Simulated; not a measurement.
# CHAl (singlet): correlated methods under varied settings at a displaced geometry (v2)

What do other methods and options give for CHAl (singlet) at this geometry, and how long do they take?

Method: the settings change from run to run; program: unnamed code, Gaussian basis.

26 further runs of the same task are left out: 9 for a known fault of the program, 7 that didn't finish, 10 set aside as unsound or not needed.

## Step 1: The geometry

The geometry is a PBE0/def2-TZVP stationary point (not a proven minimum) with its atoms shifted at random (size 0.100 Å).

3 atoms, charge 0, spin multiplicity 1.

Atoms are counted from 1 here; the program's logs count them from 0.

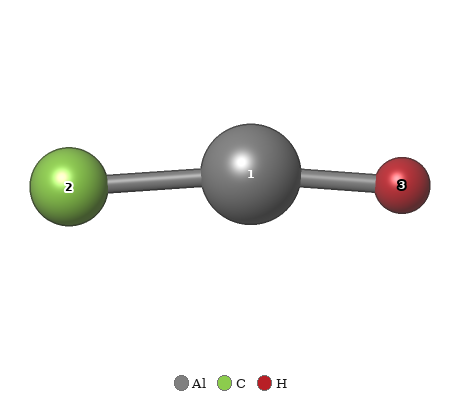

The structure; aluminium grey, carbon green, hydrogen red; atoms are numbered from 1 in the order of the file.

## Step 2: BCCD on RHF/cc-pVTZ

in.yaml reads:

```yaml
crystal:
  periodic: [false, false, false]
  atoms:
    - {symbol: Al, position_ang: [0.084376, 0.005225, 0.105804]}
    - {symbol: C, position_ang: [-0.080498, 0.013599, -1.806132]}
    - {symbol: H, position_ang: [-0.003878, -0.018825, 1.700328]}
basis:
  gaussian: {orbitals: cc-pVTZ}
magnetization: {spin_polarized: false}
correlation: {method: bccd, electrons: valence, diis_vectors: 4}
scf: {omitted_lower_state_checks: [cluster_reference]}
```

Command:

```bash
$ dft run in.yaml --threads 1 --pin off --events-out ev --progress --plain --max-ram 2393MiB
```

The program printed:

```text
Functional definition: HF
  name "HF"
  cite "Fock, Z. Phys. 61, 126 (1930) doi:10.1007/BF01340294"
  parent pbe
  exchange = exact_x
  correlation = 0
these checks for a lower state are left out or cut short: cluster_reference
474 factors; integrals over basis functions are off by at most 1.2e-3 eV
mean field evaluation 1: about -7621.8050 eV, gradient 1.5e1 eV
mean field evaluation 2: about -7621.8069 eV, gradient 1.5e1 eV
mean field evaluation 4: about -7622.7257 eV, gradient 2.3e0 eV
mean field evaluation 8: about -7622.7756 eV, gradient 1.7e-1 eV
mean field evaluation 16: about -7622.7760 eV, gradient 7.5e-1 eV
mean field evaluation 32: about -7622.7803 eV, gradient 9.5e-1 eV
mean field evaluation 64: about -7622.5948 eV, gradient 5.5e0 eV
mean field evaluation 96: about -7622.7803 eV, gradient 9.7e-1 eV
mean field evaluation 128: about -7622.7764 eV, gradient 2.6e-6 eV
mean field -7622.78193518 eV, -280.1320692107 hartree, gradient 1.1e-6 eV, S^2 0.000000; 9 other end points of the search recorded, 0 dependent functions left out; unrestricted orbitals would lower it
6 core orbitals not correlated: weight in the atoms' cores, before any rotation towards them, 1.000 or more for the frozen orbitals, at most 0.000 for the correlated occupied ones
reference -7622.78193518 eV, -280.1320692107 hartree; 4, 4 occupied and 68, 68 virtual orbitals, 474 factors
second order -5.34969303 eV of doubles, -0.00000000 eV of singles
cycle   1  -5.80651382 eV  change   -4.6e-1 eV  update   9.5e-2
cycle   2  -6.05509457 eV  change   -2.5e-1 eV  update   4.1e-2
cycle   3  -6.17509220 eV  change   -1.2e-1 eV  update   2.9e-2
cycle   4  -6.17838996 eV  change   -3.3e-3 eV  update   1.2e-2
cycle   5  -6.18216609 eV  change   -3.8e-3 eV  update   7.0e-3
cycle   6  -6.18296931 eV  change   -8.0e-4 eV  update   4.2e-3
cycle   7  -6.18465366 eV  change   -1.7e-3 eV  update   2.9e-3
cycle   8  -6.18653935 eV  change   -1.9e-3 eV  update   1.6e-3
cycle   9  -6.18768784 eV  change   -1.1e-3 eV  update   1.0e-3
cycle  10  -6.18847384 eV  change   -7.9e-4 eV  update   6.7e-4
cycle  11  -6.18857452 eV  change   -1.0e-4 eV  update   4.2e-4
cycle  12  -6.18858267 eV  change   -8.2e-6 eV  update   2.4e-4
cycle  13  -6.18847018 eV  change    1.1e-4 eV  update   1.3e-4
cycle  14  -6.18845932 eV  change    1.1e-5 eV  update   8.1e-5
cycle  15  -6.18845591 eV  change    3.4e-6 eV  update   6.3e-5
cycle  16  -6.18847380 eV  change   -1.8e-5 eV  update   4.5e-5
cycle  17  -6.18850615 eV  change   -3.2e-5 eV  update   3.1e-5
cycle  18  -6.18852801 eV  change   -2.2e-5 eV  update   2.1e-5
cycle  19  -6.18854219 eV  change   -1.4e-5 eV  update   1.5e-5
cycle  20  -6.18854428 eV  change   -2.1e-6 eV  update   1.1e-5
cycle  21  -6.18854473 eV  change   -4.5e-7 eV  update   6.2e-6
Total energy: -7628.97047991 eV, -280.3594940348 hartree
Checks for a lower state left out: cluster_reference
```

Wall time 2.4 s (1 thread of Arm Neoverse V2, shared host).

From the report: correlation -6.1885 eV; largest double amplitude 0.08.

## Step 3: NEVPT2(2,6)/6-31G

in.yaml reads:

```yaml
crystal:
  periodic: [false, false, false]
  atoms:
    - {symbol: Al, position_ang: [0.084376, 0.005225, 0.105804]}
    - {symbol: C, position_ang: [-0.080498, 0.013599, -1.806132]}
    - {symbol: H, position_ang: [-0.003878, -0.018825, 1.700328]}
basis:
  gaussian: {orbitals: 6-31G}
correlation: {method: sc_nevpt2, electrons: all, active_space: {window: {electrons: 2, orbitals: 6}, states: [{multiplicity: 1, weights: [1, 1]}]}}
scf: {lower_state_search: light}
```

The command is unchanged.

The program printed:

```text
Functional definition: HF
  name "HF"
  cite "Fock, Z. Phys. 61, 126 (1930) doi:10.1007/BF01340294"
  parent pbe
  exchange = exact_x
  correlation = 0
501 factors; integrals over basis functions are off by at most 1.5e-7 eV
mean field evaluation 1: about -7620.2055 eV, gradient 1.1e1 eV
mean field evaluation 2: about -7620.2067 eV, gradient 1.1e1 eV
mean field evaluation 4: about -7620.8420 eV, gradient 1.8e0 eV
mean field evaluation 8: about -7620.8850 eV, gradient 9.0e-2 eV
mean field evaluation 16: about -7620.8861 eV, gradient 7.8e-2 eV
mean field evaluation 32: about -7620.8956 eV, gradient 9.4e-5 eV
mean field evaluation 64: about -7620.8951 eV, gradient 2.5e-3 eV
mean field evaluation 96: about -7620.8852 eV, gradient 7.7e-6 eV
mean field evaluation 128: about -7620.8852 eV, gradient 1.2e-6 eV
mean field -7620.89559298 eV, -280.0627474136 hartree, gradient 5.6e-6 eV, S^2 0.000000; 9 other end points of the search recorded, 0 dependent functions left out; unrestricted orbitals would lower it
reference -7620.89559298 eV, -280.0627474136 hartree; 10, 10 occupied and 14, 14 virtual orbitals, 501 factors
state -7622.02010231 eV, -280.1040723691 hartree
state -7622.01998620 eV, -280.1040681022 hartree
state -7622.02010231 eV, -280.1040723691 hartree; corrected -7624.26130581 eV, -280.1864350785 hartree
state -7622.01998620 eV, -280.1040681022 hartree; corrected -7624.26130218 eV, -280.1864349450 hartree
Total energy: -7624.26130399 eV, -280.1864350118 hartree
```

It took 1.2 s on 1 thread of Arm Neoverse V2, shared host.

From the report: 18 determinants; active occupations (of the averaged states) 0.96, 0.92, 0.06, 0.06, 0.00, 0.00.

## Step 4: CCSD on RHF/def2-mTZVP

in.yaml reads:

```yaml
crystal:
  periodic: [false, false, false]
  atoms:
    - {symbol: Al, position_ang: [0.084376, 0.005225, 0.105804]}
    - {symbol: C, position_ang: [-0.080498, 0.013599, -1.806132]}
    - {symbol: H, position_ang: [-0.003878, -0.018825, 1.700328]}
basis:
  gaussian: {orbitals: def2-mTZVP}
magnetization: {spin_polarized: false}
correlation: {method: ccsd, electrons: valence, diis_vectors: 2}
scf: {omitted_lower_state_checks: [cluster_reference]}
```

Launched as before.

The program printed:

```text
Functional definition: HF
  name "HF"
  cite "Fock, Z. Phys. 61, 126 (1930) doi:10.1007/BF01340294"
  parent pbe
  exchange = exact_x
  correlation = 0
these checks for a lower state are left out or cut short: cluster_reference
402 factors; integrals over basis functions are off by at most 1.2e-3 eV
mean field evaluation 1: about -7621.4066 eV, gradient 1.5e1 eV
mean field evaluation 2: about -7621.4069 eV, gradient 1.5e1 eV
mean field evaluation 4: about -7622.3508 eV, gradient 2.2e0 eV
mean field evaluation 8: about -7622.3982 eV, gradient 1.7e-1 eV
mean field evaluation 16: about -7622.4004 eV, gradient 2.2e-1 eV
mean field evaluation 32: about -7622.4079 eV, gradient 2.9e-3 eV
mean field evaluation 64: about -7617.1580 eV, gradient 1.6e1 eV
mean field evaluation 96: about -7622.4073 eV, gradient 4.6e-3 eV
mean field evaluation 128: about -7621.9056 eV, gradient 9.5e0 eV
mean field evaluation 160: about -7622.3990 eV, gradient 4.5e-3 eV
mean field -7622.40787271 eV, -280.1183226685 hartree, gradient 2.8e-6 eV, S^2 0.000000; 10 other end points of the search recorded, 0 dependent functions left out; unrestricted orbitals would lower it
6 core orbitals not correlated: weight in the atoms' cores, before any rotation towards them, 1.000 or more for the frozen orbitals, at most 0.000 for the correlated occupied ones
reference -7622.40787271 eV, -280.1183226685 hartree; 4, 4 occupied and 34, 34 virtual orbitals, 402 factors
second order -4.26003980 eV of doubles, -0.00000000 eV of singles
cycle   1  -4.66570760 eV  change   -4.1e-1 eV  update   9.8e-2
cycle   2  -4.96080145 eV  change   -3.0e-1 eV  update   4.3e-2
cycle   3  -5.08816278 eV  change   -1.3e-1 eV  update   2.7e-2
cycle   4  -5.09609159 eV  change   -7.9e-3 eV  update   9.3e-3
cycle   5  -5.10031372 eV  change   -4.2e-3 eV  update   5.8e-3
cycle   6  -5.09985000 eV  change    4.6e-4 eV  update   3.9e-3
cycle   7  -5.09879178 eV  change    1.1e-3 eV  update   2.8e-3
cycle   8  -5.09905285 eV  change   -2.6e-4 eV  update   2.0e-3
cycle   9  -5.09850818 eV  change    5.4e-4 eV  update   1.3e-3
cycle  10  -5.09840947 eV  change    9.9e-5 eV  update   9.5e-4
cycle  11  -5.09794805 eV  change    4.6e-4 eV  update   6.2e-4
cycle  12  -5.09790498 eV  change    4.3e-5 eV  update   4.6e-4
cycle  13  -5.09771349 eV  change    1.9e-4 eV  update   3.3e-4
cycle  14  -5.09775490 eV  change   -4.1e-5 eV  update   2.2e-4
cycle  15  -5.09770064 eV  change    5.4e-5 eV  update   1.6e-4
cycle  16  -5.09774134 eV  change   -4.1e-5 eV  update   1.1e-4
cycle  17  -5.09770825 eV  change    3.3e-5 eV  update   9.7e-5
cycle  18  -5.09769133 eV  change    1.7e-5 eV  update   8.2e-5
cycle  19  -5.09763603 eV  change    5.5e-5 eV  update   6.7e-5
cycle  20  -5.09763509 eV  change    9.5e-7 eV  update   4.8e-5
cycle  21  -5.09760563 eV  change    2.9e-5 eV  update   3.3e-5
cycle  22  -5.09760790 eV  change   -2.3e-6 eV  update   2.3e-5
cycle  23  -5.09761099 eV  change   -3.1e-6 eV  update   1.7e-5
cycle  24  -5.09762567 eV  change   -1.5e-5 eV  update   1.3e-5
cycle  25  -5.09762547 eV  change    2.0e-7 eV  update   8.3e-6
cycle  26  -5.09763060 eV  change   -5.1e-6 eV  update   6.8e-6
cycle  27  -5.09763326 eV  change   -2.7e-6 eV  update   5.7e-6
Total energy: -7627.50550597 eV, -280.3056572353 hartree
Checks for a lower state left out: cluster_reference
```

Run time: 0.9 s. Hardware: 1 thread of Arm Neoverse V2, shared host.

From the report: correlation -5.0976 eV; T1 0.031; largest double amplitude 0.10.

## Step 5: CISD/cc-pVDZ

in.yaml reads:

```yaml
crystal:
  periodic: [false, false, false]
  atoms:
    - {symbol: Al, position_ang: [0.084376, 0.005225, 0.105804]}
    - {symbol: C, position_ang: [-0.080498, 0.013599, -1.806132]}
    - {symbol: H, position_ang: [-0.003878, -0.018825, 1.700328]}
basis:
  gaussian: {orbitals: cc-pVDZ}
correlation: {active_space: {ras: {orbitals: [4, 0, 27], electrons: 8, max_holes: 2, max_particles: 2}, fixed_orbitals: true}}
scf: {lower_state_search: off}
output: {forces: true}
```

The command is unchanged.

The program printed:

```text
Functional definition: HF
  name "HF"
  cite "Fock, Z. Phys. 61, 126 (1930) doi:10.1007/BF01340294"
  parent pbe
  exchange = exact_x
  correlation = 0
these checks for a lower state are left out or cut short: starts, cluster_reference, orbital_swaps, neighbouring_geometries, increment
357 factors; integrals over basis functions are off by at most 9.8e-4 eV
mean field evaluation 1: about -7621.4429 eV, gradient 1.3e1 eV
mean field evaluation 2: about -7621.4439 eV, gradient 1.3e1 eV
mean field evaluation 4: about -7622.2305 eV, gradient 2.1e0 eV
mean field evaluation 8: about -7622.2796 eV, gradient 1.4e-1 eV
mean field evaluation 16: about -7622.2805 eV, gradient 2.3e-1 eV
mean field evaluation 32: about -7622.2866 eV, gradient 9.5e-6 eV
mean field -7622.28663062 eV, -280.1138671037 hartree, gradient 5.0e-10 eV, S^2 0.000000; 1 other end points of the search recorded, 0 dependent functions left out
reference -7622.28663062 eV, -280.1138671037 hartree; 10, 10 occupied and 27, 27 virtual orbitals, 357 factors
state -7627.23767102 eV, -280.2958144824 hartree
the calculation of the forces begins
Total energy: -7627.23767102 eV, -280.2958144824 hartree
Atom 0 at     0.084376     0.005225     0.105804 Å, force    -0.034990    -0.009150     0.596817 eV/Å
Atom 1 at    -0.080498     0.013599    -1.806132 Å, force    -0.009084     0.004288    -0.456464 eV/Å
Atom 2 at    -0.003878    -0.018825     1.700328 Å, force     0.044075     0.004862    -0.140354 eV/Å
Dipole moment:     0.038904    -0.003640     0.603795 e Å
Checks for a lower state left out: starts, cluster_reference, orbital_swaps, neighbouring_geometries, increment
```

Wall time 0.78 s (1 thread of Arm Neoverse V2, shared host).

From the report: 8,893 determinants.

## Step 6: CCSD on UHF/cc-pVDZ

in.yaml reads:

```yaml
crystal:
  periodic: [false, false, false]
  atoms:
    - {symbol: Al, position_ang: [0.084376, 0.005225, 0.105804]}
    - {symbol: C, position_ang: [-0.080498, 0.013599, -1.806132]}
    - {symbol: H, position_ang: [-0.003878, -0.018825, 1.700328]}
basis:
  gaussian: {orbitals: cc-pVDZ}
magnetization: {spin_polarized: true, initial_magnetization: 0}
correlation: {method: ccsd, electrons: all}
```

The command is unchanged.

The program printed:

```text
Functional definition: HF
  name "HF"
  cite "Fock, Z. Phys. 61, 126 (1930) doi:10.1007/BF01340294"
  parent pbe
  exchange = exact_x
  correlation = 0
357 factors; integrals over basis functions are off by at most 9.8e-4 eV
mean field evaluation 1: about -7621.4429 eV, gradient 9.2e0 eV
mean field evaluation 2: about -7621.4439 eV, gradient 9.2e0 eV
mean field evaluation 4: about -7622.2305 eV, gradient 1.5e0 eV
mean field evaluation 8: about -7622.2801 eV, gradient 1.3e-2 eV
mean field evaluation 16: about -7622.4302 eV, gradient 9.7e-1 eV
mean field evaluation 32: about -7623.4695 eV, gradient 1.6e-1 eV
mean field evaluation 64: about -7623.4695 eV, gradient 2.8e-1 eV
mean field evaluation 96: about -7622.9801 eV, gradient 2.3e-2 eV
mean field evaluation 128: about -7622.2801 eV, gradient 5.8e-3 eV
mean field evaluation 160: about -7623.4697 eV, gradient 1.2e-2 eV
mean field evaluation 192: about -7622.6972 eV, gradient 1.1e0 eV
mean field evaluation 224: about -7623.4543 eV, gradient 8.4e-2 eV
mean field evaluation 256: about -7621.4105 eV, gradient 6.7e0 eV
mean field evaluation 288: about -7622.8681 eV, gradient 4.6e0 eV
mean field evaluation 320: about -7623.1929 eV, gradient 1.6e0 eV
mean field evaluation 352: about -7623.2970 eV, gradient 7.3e-1 eV
mean field evaluation 384: about -7623.4562 eV, gradient 6.8e-1 eV
mean field evaluation 416: about -7623.2248 eV, gradient 4.6e-1 eV
mean field evaluation 448: about -7623.4380 eV, gradient 1.3e-1 eV
mean field evaluation 480: about -7623.3293 eV, gradient 2.8e-1 eV
mean field evaluation 512: about -7623.3963 eV, gradient 1.3e0 eV
mean field evaluation 544: about -7622.8722 eV, gradient 1.8e0 eV
mean field evaluation 576: about -7622.8680 eV, gradient 1.6e0 eV
mean field evaluation 608: about -7623.4491 eV, gradient 1.8e-1 eV
mean field evaluation 640: about -7622.2866 eV, gradient 5.4e-3 eV
mean field evaluation 672: about -7623.1954 eV, gradient 1.4e0 eV
mean field evaluation 704: about -7623.4706 eV, gradient 1.9e-4 eV
mean field evaluation 736: about -7622.8178 eV, gradient 1.0e0 eV
mean field evaluation 768: about -7622.9763 eV, gradient 7.2e-2 eV
mean field evaluation 800: about -7622.9790 eV, gradient 7.5e-2 eV
mean field evaluation 832: about -7623.1426 eV, gradient 8.5e-1 eV
mean field evaluation 864: about -7622.7697 eV, gradient 1.4e-1 eV
mean field evaluation 896: about -7622.4770 eV, gradient 2.2e0 eV
mean field evaluation 928: about -7622.9923 eV, gradient 1.1e0 eV
mean field evaluation 960: about -7622.9769 eV, gradient 1.4e-1 eV
mean field evaluation 992: about -7623.3778 eV, gradient 1.4e0 eV
mean field evaluation 1024: about -7620.7269 eV, gradient 8.2e0 eV
mean field evaluation 1056: about -7622.2115 eV, gradient 2.7e0 eV
mean field evaluation 1088: about -7622.2866 eV, gradient 5.7e-5 eV
mean field -7623.47057801 eV, -280.1573763680 hartree, gradient 1.6e-6 eV, S^2 1.286648; 26 other end points of the search recorded, 0 dependent functions left out
determinant -7623.47057801 eV, -280.1573763680 hartree, with singles and doubles -7628.42545336 eV, -280.3394646784 hartree
determinant -7623.42599845 eV, -280.1557380994 hartree, with singles and doubles -7628.45401662 eV, -280.3405143590 hartree
determinant -7622.98015435 eV, -280.1393536308 hartree, with singles and doubles -7627.84083975 eV, -280.3179805245 hartree
determinant -7622.93498975 eV, -280.1376938625 hartree, with singles and doubles -7627.83389841 eV, -280.3177254351 hartree
determinant -7622.52307749 eV, -280.1225563660 hartree, with singles and doubles -7627.78774691 eV, -280.3160293989 hartree
determinant -7622.28663061 eV, -280.1138671037 hartree, with singles and doubles -7627.84822813 eV, -280.3182520424 hartree
determinant -7622.28012980 eV, -280.1136282030 hartree, with singles and doubles -7627.84552705 eV, -280.3181527797 hartree
determinant -7622.22558133 eV, -280.1116235837 hartree, with singles and doubles -7627.44837269 eV, -280.3035576262 hartree
determinant -7623.47057801 eV, -280.1573763680 hartree, with singles and doubles -7628.45630719 eV, -280.3405985359 hartree
determinant -7623.42599845 eV, -280.1557380994 hartree, with singles and doubles -7628.47498559 eV, -280.3412849543 hartree
reference -7623.47057801 eV, -280.1573763680 hartree; 10, 10 occupied and 27, 27 virtual orbitals, 357 factors
second order -3.70109175 eV of doubles, -0.00000000 eV of singles
cycle   1  -4.98572561 eV  change    3.6e-6 eV  update   4.2e-6
WARN: the results are in doubt because among natural orbitals full CI differs from the method by +0.527 eV
Total energy: -7628.45630362 eV, -280.3405984045 hartree
In doubt: among natural orbitals full CI differs from the method by +0.527 eV
```

Run time: 14 s. Hardware: 1 thread of Arm Neoverse V2, shared host.

From the report: ⟨S²⟩ of the determinant 1.287 (pure singlet: 0.00); correlation -4.9857 eV; T1 0.058; largest double amplitude 0.10. The determinant is far from a pure spin state, so its energy mixes those of several spin states (harmless only where they are near-degenerate, as at dissociation). The program marks this result as in doubt; its last lines say why.

[end of part 1 of 2]
